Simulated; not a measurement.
## Elastic-constant calculation of Mg

Mg (I4/mmm, 1 atom in the cell), computed with DFT, LDA, all-electron LAPW, scalar-relativistic; elastic constants from stresses of strained cells, no spin polarisation.

The structure derives from a Materials Project entry. Figures and captions count atoms from 1; the log counts them from 0 in places.

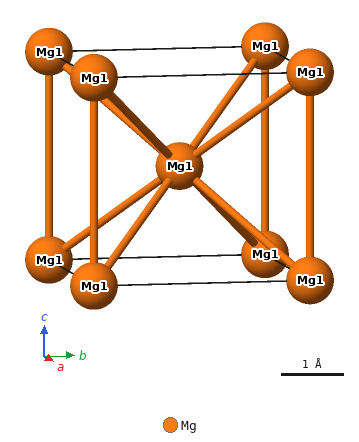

Fig. 1: The structure as given in the input (ball-and-stick view of the cell 2 times as large as that of the calculation, set on its symmetry axes, seen slightly off an axis; atoms are numbered from 1 in the order of the input).

Summary

| quantity | value |
| --- | --- |
| outcome | converged |
| space group (tolerance 0.01 Å) | I4/mmm (139) |
| electrons in bands (core shells apart) | 10 |
| free energy | −5429.2186 eV |
| Fermi energy | 5.741 eV |
| pressure | 0.03 GPa |
| largest force (length of the vector) | under 0.001 eV/Å |
| hardware | 1 thread of Arm Neoverse V2, 128 GiB of memory available, shared host |
| wall time | 3 min |
| peak memory | 0.77 GiB |

Input file
```yaml
crystal:
  lattice:
    - [-1.78487276032, 1.78487276032, 1.69583466736]
    - [1.78487276032, -1.78487276032, 1.69583466736]
    - [1.78487276032, 1.78487276032, -1.69583466736]
  atoms:
    - { symbol: Mg, position: [0.0, 0.0, 0.0] }
kpoints:
  mp_grid: { grid: [20, 20, 20] }
scf:
  occupations: { method: fermi_dirac, width: 0.08 }
hamiltonian:
  xc: lda
  pseudopotentials: { kind: all_electron, lapw: { basis_error: 0.001 } }
elastic:
  mode: relaxed_ion
  stencil: two_point
  amplitude: 0.003
```

Launched with:
```bash
dft run input.yaml --threads 1 --pin off --max-ram 2560MiB --backend cpu --events-out ev --progress --plain --runs-dir out
```

Log
```
LAPW: plane waves up to 5.929 Å⁻¹, error target 1.0e-3 eV per atom; small_component_spin mean_spin; Mg in spheres of 1.475 Å, 10 of its electrons in bands, Dirac shells [] (how accurate: hamiltonian.pseudopotentials.lapw.basis_error, Limitations)
Engine: dft, aarch64-unknown-linux-gnu
Pseudopotentials: kind: all_electron
Pseudopotential: Mg, LAPW, valence charge 10, lapw/all_electron/scalar/gaussian/Mg, Koelling and Harmon's equation, gaussian nucleus
Functional definition: SPW92
  exchange = slater_x
  correlation = pw_c
Crystal: 1 atoms, lattice volume = 21.610 Å³
Basis set: ecut = 133.94751765862904 eV, 79 PW (Γ), exchange–correlation at level 2
Bands: 9, of which v1, the nominal top of the filled ones, is band 5 counted from 1 (4 counted from 0)
Symmetry: 16 space group operations
Space group: I4/mmm (ITA 139), of the structure as read, at distance tolerance 2.8e-5 Å
k-points: 641 of 8000
Non-local potential: Mg, projectors of the file, none
Initial density: superposition of atomic densities (chi_scale 0.1, normalization cell)
Initial wavefunctions: plane waves of lowest kinetic energy (no species holds an atomic orbital)
Functional: x = slater, c = lda
iter 1 solved again at ethr=1.72e-4 eV; its pass at ethr=1.00e-1 eV (dr2=1.72e-2 eV) is discarded
SCF iter   1: F=—  HF=-5429.230688 eV  |F-HF|=—  |Δ(HF+E_count)|=         —  Δρ=9.32e-3  dr2=1.72e-2  ethr=1.72e-4  ⟨swp⟩=3.1  Hψ=45121  notcnv=0
preconditioner: auto → none  [metal: Δε(μ)=0.021 eV  Ē_g=10.361 eV  σ=0.080 eV  W_gap=0.06  n_scr=0 (ndim 8)  ℏωp=11.3 eV  f_vac=0.000  D(μ)=0.36/eV (n_scr^D=0)]
SCF iter   2: F=—  HF=-5429.220813 eV  |F-HF|=—  |Δ(HF+E_count)|=   9.87e-3  Δρ=4.49e-3  dr2=3.99e-3  ethr=1.72e-4  ⟨swp⟩=2.0  Hψ=15369  notcnv=0
iter 3 solved again at ethr=4.68e-8 eV; its pass at ethr=3.99e-5 eV (dr2=4.68e-6 eV) is discarded
SCF iter   3: F=—  HF=-5429.218684 eV  |F-HF|=—  |Δ(HF+E_count)|=   2.13e-3  Δρ=1.59e-4  dr2=4.66e-6  ethr=4.68e-8  ⟨swp⟩=2.1  Hψ=27086  notcnv=0
SCF iter   4: F=—  HF=-5429.218630 eV  |F-HF|=—  |Δ(HF+E_count)|=   5.43e-5  Δρ=2.54e-5  dr2=9.76e-8  ethr=4.66e-8  ⟨swp⟩=2.0  Hψ=15373  notcnv=0
SCF iter   5: F=—  HF=-5429.218630 eV  |F-HF|=—  |Δ(HF+E_count)|=   1.27e-7  Δρ=2.18e-6  dr2=7.09e-10  ethr=9.76e-10  ⟨swp⟩=2.4  Hψ=15662  notcnv=0
SCF iter   6: F=—  HF=-5429.218630 eV  |F-HF|=—  |Δ(HF+E_count)|=  9.09e-13  Δρ=1.17e-7  dr2=1.67e-12  ethr=7.09e-12  ⟨swp⟩=2.6  Hψ=15781  notcnv=0
SCF iter   7: F=-5429.218630 eV  HF=-5429.218630 eV  |F-HF|=2.73e-12  |Δ(HF+E_count)|=  5.09e-11  Δρ=3.00e-9  dr2=1.16e-15  ethr=1.00e-12  ⟨swp⟩=2.0  Hψ=15373  notcnv=0
SCF 1 converged in 7 iterations: F = -5429.218630 eV  dr2 = 1.16e-15
Crystal: 1 atoms, lattice volume = 21.545 Å³
Basis set: ecut = 134.2160842224267 eV, 79 PW (Γ), exchange–correlation at level 2
Symmetry: 8 space group operations
k-points: 1166 of 8000
Initial density: handed on by an earlier stage of this run
Initial wavefunctions: plane waves of lowest kinetic energy (no species holds an atomic orbital; no wavefunctions were taken with the density)
iter 1 solved again at ethr=9.52e-9 eV; its pass at ethr=1.00e-1 eV (dr2=9.52e-7 eV) is discarded
SCF iter   1: F=—  HF=-5429.218595 eV  |F-HF|=—  |Δ(HF+E_count)|=         —  Δρ=3.67e-5  dr2=3.34e-7  ethr=9.52e-9  ⟨swp⟩=6.6  Hψ=109043  notcnv=0
preconditioner: auto → none  [metal: Δε(μ)=0.027 eV  Ē_g=10.372 eV  σ=0.080 eV  W_gap=0.08  n_scr=0 (ndim 8)  ℏωp=11.3 eV  f_vac=0.000  D(μ)=0.36/eV (n_scr^D=0)]
SCF iter   2: F=—  HF=-5429.218595 eV  |F-HF|=—  |Δ(HF+E_count)|=   2.80e-8  Δρ=1.75e-5  dr2=7.38e-8  ethr=3.34e-9  ⟨swp⟩=2.0  Hψ=27867  notcnv=0
iter 3 solved again at ethr=3.27e-12 eV; its pass at ethr=7.38e-10 eV (dr2=3.27e-10 eV) is discarded
SCF iter   3: F=—  HF=-5429.218595 eV  |F-HF|=—  |Δ(HF+E_count)|=  8.19e-10  Δρ=1.36e-6  dr2=3.24e-10  ethr=3.27e-12  ⟨swp⟩=2.1  Hψ=49194  notcnv=0
SCF iter   4: F=—  HF=-5429.218595 eV  |F-HF|=—  |Δ(HF+E_count)|=   1.52e-9  Δρ=2.48e-7  dr2=7.18e-12  ethr=3.24e-12  ⟨swp⟩=2.0  Hψ=27867  notcnv=0
SCF iter   5: F=-5429.218595 eV  HF=-5429.218595 eV  |F-HF|=0.00e0  |Δ(HF+E_count)|=  2.91e-11  Δρ=6.29e-9  dr2=5.47e-15  ethr=1.00e-12  ⟨swp⟩=2.0  Hψ=27867  notcnv=0
SCF 2 converged in 5 iterations: F = -5429.218595 eV  dr2 = 5.47e-15
Crystal: 1 atoms, lattice volume = 21.675 Å³
Basis set: ecut = 133.68029057983094 eV, 79 PW (Γ), exchange–correlation at level 2
iter 1 solved again at ethr=1.45e-9 eV; its pass at ethr=1.00e-1 eV (dr2=1.45e-7 eV) is discarded
SCF iter   1: F=—  HF=-5429.218619 eV  |F-HF|=—  |Δ(HF+E_count)|=         —  Δρ=3.57e-5  dr2=3.15e-7  ethr=1.45e-9  ⟨swp⟩=7.4  Hψ=114714  notcnv=0
preconditioner: auto → none  [metal: Δε(μ)=0.007 eV  Ē_g=10.333 eV  σ=0.080 eV  W_gap=0.02  n_scr=0 (ndim 8)  ℏωp=11.3 eV  f_vac=0.000  D(μ)=0.36/eV (n_scr^D=0)]
SCF iter   2: F=—  HF=-5429.218619 eV  |F-HF|=—  |Δ(HF+E_count)|=   4.29e-8  Δρ=1.70e-5  dr2=7.02e-8  ethr=1.45e-9  ⟨swp⟩=2.0  Hψ=27921  notcnv=0
iter 3 solved again at ethr=3.55e-12 eV; its pass at ethr=7.02e-10 eV (dr2=3.55e-10 eV) is discarded
SCF iter   3: F=—  HF=-5429.218619 eV  |F-HF|=—  |Δ(HF+E_count)|=   1.13e-8  Δρ=1.41e-6  dr2=3.52e-10  ethr=3.55e-12  ⟨swp⟩=2.0  Hψ=49150  notcnv=0
SCF iter   4: F=—  HF=-5429.218619 eV  |F-HF|=—  |Δ(HF+E_count)|=   2.23e-9  Δρ=2.47e-7  dr2=7.38e-12  ethr=3.52e-12  ⟨swp⟩=2.0  Hψ=27921  notcnv=0
SCF iter   5: F=-5429.218619 eV  HF=-5429.218619 eV  |F-HF|=2.73e-12  |Δ(HF+E_count)|=  2.82e-11  Δρ=6.51e-9  dr2=6.18e-15  ethr=1.00e-12  ⟨swp⟩=2.0  Hψ=27921  notcnv=0
SCF 3 converged in 5 iterations: F = -5429.218619 eV  dr2 = 6.18e-15
iter 1 solved again at ethr=4.31e-9 eV; its pass at ethr=1.00e-1 eV (dr2=4.31e-7 eV) is discarded
SCF iter   1: F=—  HF=-5429.218589 eV  |F-HF|=—  |Δ(HF+E_count)|=         —  Δρ=4.97e-5  dr2=6.71e-7  ethr=4.31e-9  ⟨swp⟩=7.0  Hψ=61390  notcnv=0
preconditioner: auto → none  [metal: Δε(μ)=0.011 eV  Ē_g=10.374 eV  σ=0.080 eV  W_gap=0.03  n_scr=0 (ndim 8)  ℏωp=11.3 eV  f_vac=0.000  D(μ)=0.36/eV (n_scr^D=0)]
SCF iter   2: F=—  HF=-5429.218589 eV  |F-HF|=—  |Δ(HF+E_count)|=   1.12e-7  Δρ=2.30e-5  dr2=1.41e-7  ethr=4.31e-9  ⟨swp⟩=2.0  Hψ=15365  notcnv=0
iter 3 solved again at ethr=2.99e-12 eV; its pass at ethr=1.41e-9 eV (dr2=2.99e-10 eV) is discarded
SCF iter   3: F=—  HF=-5429.218589 eV  |F-HF|=—  |Δ(HF+E_count)|=   1.85e-8  Δρ=1.29e-6  dr2=2.97e-10  ethr=2.99e-12  ⟨swp⟩=2.4  Hψ=27308  notcnv=0
SCF iter   4: F=—  HF=-5429.218589 eV  |F-HF|=—  |Δ(HF+E_count)|=   1.73e-9  Δρ=2.66e-7  dr2=6.93e-12  ethr=2.97e-12  ⟨swp⟩=2.0  Hψ=15365  notcnv=0
SCF iter   5: F=-5429.218589 eV  HF=-5429.218589 eV  |F-HF|=1.82e-12  |Δ(HF+E_count)|=  2.36e-11  Δρ=8.32e-9  dr2=6.83e-15  ethr=1.00e-12  ⟨swp⟩=2.0  Hψ=15365  notcnv=0
SCF 4 converged in 5 iterations: F = -5429.218589 eV  dr2 = 6.83e-15
iter 1 solved again at ethr=1.24e-8 eV; its pass at ethr=1.00e-1 eV (dr2=1.24e-6 eV) is discarded
SCF iter   1: F=—  HF=-5429.218618 eV  |F-HF|=—  |Δ(HF+E_count)|=         —  Δρ=4.89e-5  dr2=6.54e-7  ethr=1.24e-8  ⟨swp⟩=6.5  Hψ=59563  notcnv=0
preconditioner: auto → none  [metal: Δε(μ)=0.032 eV  Ē_g=10.334 eV  σ=0.080 eV  W_gap=0.10  n_scr=0 (ndim 8)  ℏωp=11.3 eV  f_vac=0.000  D(μ)=0.36/eV (n_scr^D=0)]
SCF iter   2: F=—  HF=-5429.218618 eV  |F-HF|=—  |Δ(HF+E_count)|=   1.28e-7  Δρ=2.27e-5  dr2=1.38e-7  ethr=6.54e-9  ⟨swp⟩=2.0  Hψ=15388  notcnv=0
iter 3 solved again at ethr=3.27e-12 eV; its pass at ethr=1.38e-9 eV (dr2=3.27e-10 eV) is discarded
SCF iter   3: F=—  HF=-5429.218618 eV  |F-HF|=—  |Δ(HF+E_count)|=   4.41e-9  Δρ=1.32e-6  dr2=3.25e-10  ethr=3.27e-12  ⟨swp⟩=2.3  Hψ=27274  notcnv=0
SCF iter   4: F=—  HF=-5429.218618 eV  |F-HF|=—  |Δ(HF+E_count)|=   3.38e-9  Δρ=2.63e-7  dr2=6.79e-12  ethr=3.25e-12  ⟨swp⟩=2.0  Hψ=15388  notcnv=0
SCF iter   5: F=-5429.218618 eV  HF=-5429.218618 eV  |F-HF|=4.55e-12  |Δ(HF+E_count)|=  2.91e-11  Δρ=9.27e-9  dr2=9.35e-15  ethr=1.00e-12  ⟨swp⟩=2.0  Hψ=15388  notcnv=0
SCF 5 converged in 5 iterations: F = -5429.218618 eV  dr2 = 9.35e-15
Basis set: ecut = 133.94771858028227 eV, 79 PW (Γ), exchange–correlation at level 2
Symmetry: 4 space group operations
k-points: 2112 of 8000
iter 1 solved again at ethr=7.77e-9 eV; its pass at ethr=1.00e-1 eV (dr2=7.77e-7 eV) is discarded
SCF iter   1: F=—  HF=-5429.218605 eV  |F-HF|=—  |Δ(HF+E_count)|=         —  Δρ=4.78e-5  dr2=6.33e-7  ethr=7.77e-9  ⟨swp⟩=6.7  Hψ=198612  notcnv=0
preconditioner: auto → none  [metal: Δε(μ)=0.012 eV  Ē_g=10.353 eV  σ=0.080 eV  W_gap=0.04  n_scr=0 (ndim 8)  ℏωp=11.3 eV  f_vac=0.000  D(μ)=0.36/eV (n_scr^D=0)]
SCF iter   2: F=—  HF=-5429.218605 eV  |F-HF|=—  |Δ(HF+E_count)|=   8.01e-8  Δρ=2.19e-5  dr2=1.30e-7  ethr=6.33e-9  ⟨swp⟩=2.0  Hψ=50662  notcnv=0
iter 3 solved again at ethr=1.00e-12 eV; its pass at ethr=1.30e-9 eV (dr2=1.02e-11 eV) is discarded
SCF iter   3: F=—  HF=-5429.218605 eV  |F-HF|=—  |Δ(HF+E_count)|=   1.59e-8  Δρ=3.84e-7  dr2=1.01e-11  ethr=1.00e-12  ⟨swp⟩=2.9  Hψ=91406  notcnv=0
SCF iter   4: F=—  HF=-5429.218605 eV  |F-HF|=—  |Δ(HF+E_count)|=  1.49e-10  Δρ=6.18e-8  dr2=2.53e-13  ethr=1.00e-12  ⟨swp⟩=2.0  Hψ=50662  notcnv=0
SCF iter   5: F=—  HF=-5429.218605 eV  |F-HF|=—  |Δ(HF+E_count)|=  1.31e-10  Δρ=8.10e-9  dr2=5.01e-15  ethr=1.00e-12  ⟨swp⟩=2.0  Hψ=50662  notcnv=0
SCF iter   6: F=-5429.218605 eV  HF=-5429.218605 eV  |F-HF|=9.09e-13  |Δ(HF+E_count)|=  3.82e-11  Δρ=1.04e-9  dr2=1.68e-16  ethr=1.00e-12  ⟨swp⟩=2.0  Hψ=50662  notcnv=0
SCF 6 converged in 6 iterations: F = -5429.218605 eV  dr2 = 1.68e-16
iter 1 solved again at ethr=9.91e-9 eV; its pass at ethr=1.00e-1 eV (dr2=9.91e-7 eV) is discarded
SCF iter   1: F=—  HF=-5429.218605 eV  |F-HF|=—  |Δ(HF+E_count)|=         —  Δρ=4.78e-5  dr2=6.33e-7  ethr=9.91e-9  ⟨swp⟩=6.6  Hψ=197273  notcnv=0
SCF iter   2: F=—  HF=-5429.218605 eV  |F-HF|=—  |Δ(HF+E_count)|=   8.08e-8  Δρ=2.19e-5  dr2=1.30e-7  ethr=6.33e-9  ⟨swp⟩=2.0  Hψ=50662  notcnv=0
iter 3 solved again at ethr=1.00e-12 eV; its pass at ethr=1.30e-9 eV (dr2=1.02e-11 eV) is discarded
SCF iter   3: F=—  HF=-5429.218605 eV  |F-HF|=—  |Δ(HF+E_count)|=   1.58e-8  Δρ=3.83e-7  dr2=1.01e-11  ethr=1.00e-12  ⟨swp⟩=2.9  Hψ=91401  notcnv=0
SCF iter   4: F=—  HF=-5429.218605 eV  |F-HF|=—  |Δ(HF+E_count)|=  1.66e-10  Δρ=6.32e-8  dr2=2.62e-13  ethr=1.00e-12  ⟨swp⟩=2.0  Hψ=50662  notcnv=0
SCF iter   5: F=—  HF=-5429.218605 eV  |F-HF|=—  |Δ(HF+E_count)|=  1.39e-10  Δρ=1.01e-8  dr2=7.76e-15  ethr=1.00e-12  ⟨swp⟩=2.0  Hψ=50662  notcnv=0
SCF iter   6: F=-5429.218605 eV  HF=-5429.218605 eV  |F-HF|=4.55e-12  |Δ(HF+E_count)|=  4.91e-11  Δρ=1.27e-9  dr2=2.04e-16  ethr=1.00e-12  ⟨swp⟩=2.0  Hψ=50662  notcnv=0
SCF 7 converged in 6 iterations: F = -5429.218605 eV  dr2 = 2.04e-16
iter 1 solved again at ethr=1.85e-8 eV; its pass at ethr=1.00e-1 eV (dr2=1.85e-6 eV) is discarded
SCF iter   1: F=—  HF=-5429.218609 eV  |F-HF|=—  |Δ(HF+E_count)|=         —  Δρ=7.25e-5  dr2=1.58e-6  ethr=1.85e-8  ⟨swp⟩=6.5  Hψ=107408  notcnv=0
preconditioner: auto → none  [metal: Δε(μ)=0.011 eV  Ē_g=10.353 eV  σ=0.080 eV  W_gap=0.04  n_scr=0 (ndim 8)  ℏωp=11.3 eV  f_vac=0.000  D(μ)=0.36/eV (n_scr^D=0)]
SCF iter   2: F=—  HF=-5429.218609 eV  |F-HF|=—  |Δ(HF+E_count)|=   2.81e-7  Δρ=3.22e-5  dr2=3.09e-7  ethr=1.58e-8  ⟨swp⟩=2.0  Hψ=28040  notcnv=0
iter 3 solved again at ethr=1.00e-12 eV; its pass at ethr=3.09e-9 eV (dr2=1.55e-11 eV) is discarded
SCF iter   3: F=—  HF=-5429.218609 eV  |F-HF|=—  |Δ(HF+E_count)|=   6.04e-8  Δρ=4.80e-7  dr2=1.51e-11  ethr=1.00e-12  ⟨swp⟩=3.0  Hψ=50741  notcnv=0
SCF iter   4: F=—  HF=-5429.218609 eV  |F-HF|=—  |Δ(HF+E_count)|=  2.20e-10  Δρ=8.85e-8  dr2=5.26e-13  ethr=1.00e-12  ⟨swp⟩=2.0  Hψ=28040  notcnv=0
SCF iter   5: F=—  HF=-5429.218609 eV  |F-HF|=—  |Δ(HF+E_count)|=  1.65e-10  Δρ=1.44e-8  dr2=1.46e-14  ethr=1.00e-12  ⟨swp⟩=2.0  Hψ=28040  notcnv=0
SCF iter   6: F=-5429.218609 eV  HF=-5429.218609 eV  |F-HF|=9.09e-12  |Δ(HF+E_count)|=  5.64e-11  Δρ=1.62e-9  dr2=3.55e-16  ethr=1.00e-12  ⟨swp⟩=2.0  Hψ=28040  notcnv=0
SCF 8 converged in 6 iterations: F = -5429.218609 eV  dr2 = 3.55e-16
iter 1 solved again at ethr=1.63e-8 eV; its pass at ethr=1.00e-1 eV (dr2=1.63e-6 eV) is discarded
SCF iter   1: F=—  HF=-5429.218609 eV  |F-HF|=—  |Δ(HF+E_count)|=         —  Δρ=7.25e-5  dr2=1.58e-6  ethr=1.63e-8  ⟨swp⟩=6.5  Hψ=107776  notcnv=0
SCF iter   2: F=—  HF=-5429.218609 eV  |F-HF|=—  |Δ(HF+E_count)|=   2.81e-7  Δρ=3.22e-5  dr2=3.10e-7  ethr=1.58e-8  ⟨swp⟩=2.0  Hψ=28040  notcnv=0
iter 3 solved again at ethr=1.00e-12 eV; its pass at ethr=3.10e-9 eV (dr2=1.54e-11 eV) is discarded
SCF iter   3: F=—  HF=-5429.218609 eV  |F-HF|=—  |Δ(HF+E_count)|=   6.04e-8  Δρ=4.79e-7  dr2=1.50e-11  ethr=1.00e-12  ⟨swp⟩=3.0  Hψ=50708  notcnv=0
SCF iter   4: F=—  HF=-5429.218609 eV  |F-HF|=—  |Δ(HF+E_count)|=  1.94e-10  Δρ=8.65e-8  dr2=5.04e-13  ethr=1.00e-12  ⟨swp⟩=2.0  Hψ=28040  notcnv=0
SCF iter   5: F=—  HF=-5429.218609 eV  |F-HF|=—  |Δ(HF+E_count)|=  1.56e-10  Δρ=1.20e-8  dr2=1.05e-14  ethr=1.00e-12  ⟨swp⟩=2.0  Hψ=28040  notcnv=0
SCF iter   6: F=-5429.218609 eV  HF=-5429.218609 eV  |F-HF|=9.09e-13  |Δ(HF+E_count)|=  5.64e-11  Δρ=1.63e-9  dr2=3.60e-16  ethr=1.00e-12  ⟨swp⟩=2.0  Hψ=28040  notcnv=0
SCF 9 converged in 6 iterations: F = -5429.218609 eV  dr2 = 3.60e-16
SCF converged after 7 iterations
Free energy (F): -5429.218630 eV
Harris-Foulkes:  -5429.218630 eV  (|F-HF|=2.73e-12)
Internal energy: -5429.210707 eV  (E = F + TS)
E sigma→0 (E₀):  -5429.214668 eV
Entropy (-TS):   -0.007922 eV (-7.922 meV/atom)
Fermi energy:    5.740925 eV
--- Per-component energies (eV) ---
  E_band       = -355.376411
  E_kinetic    = 5430.224312
  E_xc         = -424.671570
  E_electrostatic = -10434.763449  (all electrons and nuclei)
  E_smearing   = -0.007922  (= −TS)
  E_closure    = 0.000000  (closes the sum)
  E_atoms      = -5427.478463  (free atoms, spherical and without spin; not in F)
  Σ components = -5429.218630   (vs F -5429.218630, Δ=0.00e0)
  Basis errors (estimates in eV, not in F): energy 2.9e-4 per atom: plane waves 2.9e-4 (1.6e-4 summed), levels above the bands 1.1e-46, relativity 4.4e-10, radial functions 2.0e-6, core shells 5.3e-14; eigenvalues (radial functions only) 8.3e-5; not estimated: angular momenta, meshes, grids; target (lapw.basis_error) 1.0e-3; muffin-tin radii Mg 1.475 Å
--- Forces (eV/Å), atoms counted from 1 ---
  atom   1  Mg    -0.00000000     0.00000000     0.00000000
  max |Σ_I F_I| component: 3.08e-33 eV/Å
--- Stress (GPa, compression-positive) ---
        0.028653       0.000000      -0.000000
        0.000000       0.028653      -0.000000
       -0.000000      -0.000000       0.035186
  P = ⅓ Tr σ = 0.0308 GPa (0.308 kbar)
--- Band table (eV; the first three rows and the last of 641) ---
  k-point 0: bands = ["-69.5805", "-36.9791", "-36.9791", "-36.9749", "-1.4820", "18.3663", "19.4295", "19.4295", "20.6097"]
  k-point 1: bands = ["-69.5804", "-36.9802", "-36.9791", "-36.9752", "-1.4226", "17.6617", "19.1470", "19.1596", "19.9863"]
  k-point 2: bands = ["-69.5801", "-36.9832", "-36.9790", "-36.9762", "-1.2448", "16.1165", "18.5234", "18.6123", "19.7156"]
  k-point 640: bands = ["-69.5723", "-37.0121", "-37.0121", "-37.0035", "9.3045", "9.3045", "9.5538", "9.9705", "10.5582"]
--- Elastic constants: 4 strain directions × 2 members + reference (group order 16) ---
  dense FFT box of the reference and of every strained cell: 12×12×12
  strains applied: 11, 33, 23, 12; error gains: componentwise 1.00 (the most a stress slope's error grows in a printed constant), spectral 1.41 (1 for all six strains in a standard setting)
  C = ∂σ_k/∂η_j (tension-positive GPa; Voigt order 11 22 33 23 13 12):
        37.857     37.048     39.229     -0.000      0.000      0.000
        37.048     37.857     39.229      0.000      0.000      0.000
        39.252     39.252     43.099     -0.000      0.000      0.000
         0.000      0.000      0.000     40.027      0.000      0.000
        -0.000     -0.000      0.000      0.000     40.027      0.000
         0.000      0.000      0.000      0.000      0.000     34.237
  reference stress σ⁰ (GPa):     -0.029     -0.029     -0.035      0.000      0.000      0.000
  no Pulay correction (none for the plane-wave cutoff is built on LAPW): the batch's stresses and constants are at fixed plane waves
  C* (energy form; C + prestress term) asymmetry max|C*_kj − C*_jk| = 1.651e-2 GPa — a small one proves nothing (zero by symmetry where the batch's group is 432, −43m or m−3m); a large one is finite-difference/SCF noise where every solve meets its electron count
  moduli (Voigt/Reuss/Hill, GPa): K = 38.87/35.91/37.39   G = 23.08/1.21/12.15   E = 32.88   ν = 0.353
  mechanically stable: yes (min eigenvalue of sym C = 0.81 GPa)
  where every solve meets its electron count the energy-path curvature estimates C_jj along a normal strain and C_jj − ¼(σ⁰_aa + σ⁰_bb) along a shear (ab), closely only under elastic.basis: deformed
  strain η (Voigt 11):  stress-route row diagonal C_11 = 37.86 GPa, energy-path curvature d²(F+E_count)/dδ²/Ω₀ = 37.87 GPa
         δ    σ_11 (GPa)             F (eV)   n_scf  n_hpsi   n_pw
    -3.000e-3      -0.1444       -5429.2185948       5  253126     88   relax 0 steps, max|allowed force component| 0.00e0 eV/Å
     3.000e-3       0.0828       -5429.2186186       5  258857     88   relax 0 steps, max|allowed force component| 0.00e0 eV/Å
  strain η (Voigt 33):  stress-route row diagonal C_33 = 43.10 GPa, energy-path curvature d²(F+E_count)/dδ²/Ω₀ = 43.09 GPa
         δ    σ_33 (GPa)             F (eV)   n_scf  n_hpsi   n_pw
    -3.000e-3      -0.1664       -5429.2185890       5  141001     88   relax 0 steps, max|allowed force component| 0.00e0 eV/Å
     3.000e-3       0.0921       -5429.2186180       5  139211     88   relax 0 steps, max|allowed force component| 0.00e0 eV/Å
  strain η (Voigt 23):  stress-route row diagonal C_44 = 40.03 GPa, energy-path curvature d²(F+E_count)/dδ²/Ω₀ = 40.07 GPa
         δ    σ_23 (GPa)             F (eV)   n_scf  n_hpsi   n_pw
    -3.000e-3      -0.1201       -5429.2186053       6  513158     88   relax 0 steps, max|allowed force component| 0.00e0 eV/Å
     3.000e-3       0.1201       -5429.2186053       6  511802     88   relax 0 steps, max|allowed force component| 0.00e0 eV/Å
  strain η (Voigt 12):  stress-route row diagonal C_66 = 34.24 GPa, energy-path curvature d²(F+E_count)/dδ²/Ω₀ = 34.25 GPa
         δ    σ_12 (GPa)             F (eV)   n_scf  n_hpsi   n_pw
    -3.000e-3      -0.1027       -5429.2186089       6  281625     88   relax 0 steps, max|allowed force component| 0.00e0 eV/Å
     3.000e-3       0.1027       -5429.2186089       6  281946     88   relax 0 steps, max|allowed force component| 0.00e0 eV/Å
```
